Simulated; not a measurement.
Single-point calculation of RbH

- system: RbH (Fm-3m, 2 atoms in the cell)
- method: DFT, PBE, plane waves, norm-conserving potentials, no spin polarisation

The structure derives from an entry of the Crystallography Open Database. Figures and captions count atoms from 1; the log counts them from 0 in places.

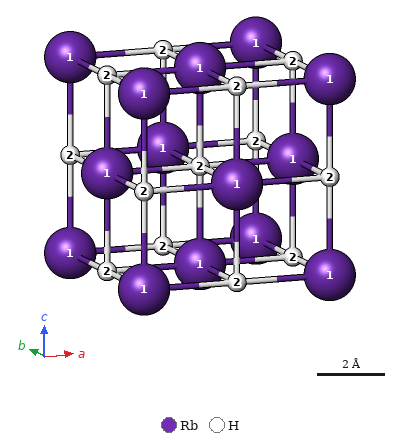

*The input geometry (ball-and-stick view of the cell 4 times as large as that of the calculation, set on its symmetry axes, seen slightly off an axis; atoms are numbered from 1 in the order of the input). An atom can appear more than once, as a periodic image.*

## Input file
```yaml
crystal:
  lattice:
    - [0.0, 3.0244848791, 3.0244848791]
    - [3.0244848791, 0.0, 3.0244848791]
    - [3.0244848791, 3.0244848791, 0.0]
  atoms:
    - { symbol: Rb, position: [0.0, 0.0, 0.0] }
    - { symbol: H, position: [0.5, 0.5, 0.5] }
basis:
  ecutwfc: 420
  ecutrho_ratio: 4
kpoints:
  mp_grid: { grid: [10, 10, 10] }
hamiltonian:
  xc: pbe
  pseudopotentials: { kind: nc }
scf:
  occupations: { method: gaussian, width: 0.05 }
output:
  forces: true
  stress: true
```

Machine: 2 threads of Intel Xeon (Granite Rapids), 32 GiB of memory available, shared host.

Command:
```bash
dft run input.yaml --threads 2 --pin off --max-ram 2662MiB --backend cpu --events-out ev --progress --plain --runs-dir out
```

## What the program printed
```
Warning: basis.ecutwfc = 420 eV is below the records' recommended 979.609905 eV, and the density's cutoff is lower with it unless basis.ecutrho_ratio is high enough to keep the records' density cutoff: compare with a run at a higher cutoff
Warning: basis.ecutrho_ratio = 4 (ecutrho = 1680 eV) is below the records' recommended 3918.439619 eV
Engine: dft, x86_64-unknown-linux-gnu
Pseudopotentials: kind: nc
Pseudopotential: Rb, nc, valence charge 9, recommended cutoff 630 eV (normal), Rb.nc.paw
Pseudopotential: H, nc, valence charge 1, recommended cutoff 979.609905 eV (normal), H.nc.paw
Functional definition: PBE
  parameter kappa = 0.804
  parameter beta = 0.06672455060314922
  exchange = pbe_x(kappa = kappa, mu = beta*pi^2/3)
  correlation = pbe_c(beta = beta)
Crystal: 2 atoms, lattice volume = 55.333 Å³
Basis set: ecut = 420 eV, 1067 PW (Γ), exchange–correlation on 60×60×60 points (8 copies of the dense FFT grid, shifted against one another)
Bands: 9, of which v1, the nominal top of the filled ones, is band 5 counted from 1 (4 counted from 0)
Symmetry: 48 space group operations
Space group: Fm-3m (ITA 225), of the structure as read, at distance tolerance 3.8e-5 Å
k-points: 47 of 1000
Non-local potential: Rb, projectors of the file, l = 0: 2, l = 1: 2, l = 2: 2, l = 3: 1
Non-local potential: H, projectors of the file, l = 0: 2, l = 1: 1
Initial density: superposition of atomic densities (chi_scale 0.1, normalization cell, long waves kept (reshape's long-wave potential 0.00 eV rms))
Initial wavefunctions: pseudopotential atomic-orbital guess
Functional: x = pbe(κ = 0.804, μ = 0.2195149727645171), c = pbe(β = 0.06672455060314922)
SCF iter   1: F=—  HF=-750.946952 eV  |F-HF|=—  |Δ(HF+E_count)|=         —  Δρ=3.97e-2  dr2=1.40e0  ethr=3.10e-3  ⟨swp⟩=7.3  Hψ=3733  notcnv=0
preconditioner: auto → none  [insulator: Δε(μ)=4.072 eV  Ē_g=13.725 eV  σ=0.050 eV  W_gap=1.00  n_scr=8 (ndim 8)  ℏωp=14.1 eV  f_vac=0.000  D(μ)=0.00/eV (n_scr^D=0)  ε∞_Penn≈2.1]
SCF iter   2: F=—  HF=-750.478200 eV  |F-HF|=—  |Δ(HF+E_count)|=   4.69e-1  Δρ=6.93e-3  dr2=4.09e-2  ethr=3.10e-3  ⟨swp⟩=3.0  Hψ=1179  notcnv=0
SCF iter   3: F=—  HF=-750.489668 eV  |F-HF|=—  |Δ(HF+E_count)|=   1.15e-2  Δρ=3.44e-3  dr2=4.60e-3  ethr=4.09e-4  ⟨swp⟩=2.1  Hψ=1022  notcnv=0
SCF iter   4: F=—  HF=-750.495686 eV  |F-HF|=—  |Δ(HF+E_count)|=   6.02e-3  Δρ=4.14e-4  dr2=9.36e-5  ethr=4.60e-5  ⟨swp⟩=2.0  Hψ=660  notcnv=0
SCF iter   5: F=—  HF=-750.495787 eV  |F-HF|=—  |Δ(HF+E_count)|=   1.01e-4  Δρ=4.80e-5  dr2=7.42e-7  ethr=9.36e-7  ⟨swp⟩=2.0  Hψ=611  notcnv=0
SCF iter   6: F=-750.495792 eV  HF=-750.495792 eV  |F-HF|=2.93e-8  |Δ(HF+E_count)|=   5.17e-6  Δρ=1.23e-5  dr2=6.14e-8  ethr=1.00e-9  ⟨swp⟩=6.4  Hψ=1572  notcnv=0
SCF 1 converged in 6 iterations: F = -750.495792 eV  dr2 = 6.14e-8
SCF converged after 6 iterations
Free energy (F): -750.495792 eV
Harris-Foulkes:  -750.495792 eV  (|F-HF|=2.93e-8)
Internal energy: -750.495792 eV  (E = F + TS)
E sigma→0 (E₀):  -750.495792 eV
Fermi energy:    3.632260 eV
--- Per-component energies (eV) ---
  E_band       = -93.061739
  E_kinetic    = 211.615610
  E_local      = -404.874258  (includes V_loc(G=0)·N_el)
  E_nonlocal   = -28.313179
  E_hartree    = 141.475946
  E_xc         = -199.565712
  E_vxc        = -154.445182  (∫ρ·V_xc dr)
  E_ewald      = -470.834199
  E_smearing   = -0.000000  (= −TS)
  E_closure    = 0.000000  (closes the sum)
  Σ components = -750.495792   (vs F -750.495792, Δ=0.00e0)
--- Forces (eV/Å), atoms counted from 1 ---
  atom   1  Rb    -0.00000000     0.00000000    -0.00000000
  atom   2  H      0.00000000    -0.00000000    -0.00000000
  max |Σ_I F_I| component: 1.12e-30 eV/Å
--- Stress (GPa, compression-positive) ---
        0.010635       0.000000       0.000000
       -0.000000       0.010635       0.000000
        0.000000      -0.000000       0.010635
  P = ⅓ Tr σ = 0.0106 GPa (0.106 kbar)
```

## Summary

- outcome: converged
- space group (tolerance 0.01 Å): Fm-3m (225)
- electrons treated: 10
- free energy: −750.4958 eV
- Fermi energy: 3.632 eV
- pressure: 0.01 GPa
- largest force (length of the vector): under 0.001 eV/Å
- peak memory: 0.29 GiB

## Notes

Settings chosen away from the usual ones: hamiltonian.pseudopotentials = {"kind": "nc"}. Warnings of the run: the cutoff is below the recommended one.

Cost: the run behind this (2 atoms in its input) took 0.4 s of wall time on 2 threads of Intel Xeon 6975P-C (Granite Rapids). The machine was shared, and the program was a development build.
